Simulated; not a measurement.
# TiO₂: one crystal, several gaps

Rutile (TiO₂) in the tetragonal space group P4₂/mnm, with a = 4.592 Å and c = 2.957 Å. Every run used the same cell, in the unnamed code. The run uses the measured cell.

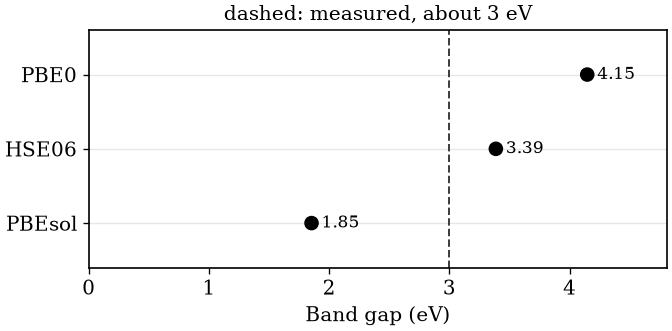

PBEsol gives the smallest gap, 1.85 eV, and PBE0 the largest, 4.15 eV. Beside the measured gap of about 3 eV, PBEsol lies 38 % too low and PBE0 38 % too high.

Unless a measurement is named, the values are calculated.

Wall times in the study that this comes from, which may hold more runs than are used here (unnamed code, PBEsol, TiO2, 6 atoms, cutoff 420 eV), all on 1 × NVIDIA GB200 with 16 threads of Arm Neoverse V2, shared host:

| run | k-mesh | dense mesh | wall time |
| --- | --- | --- | --- |
| SCF | 4×4×6 | – | 1.3 s |
| relaxation of atoms | 6×6×10 | – | 2.8 s |
| SCF, dense-mesh levels and bands, from a saved state | 6×6×10 | 8×8×12 | 2 s |
| SCF and states at listed k-points, from a saved state | 6×6×10 | – | 1.6 s |
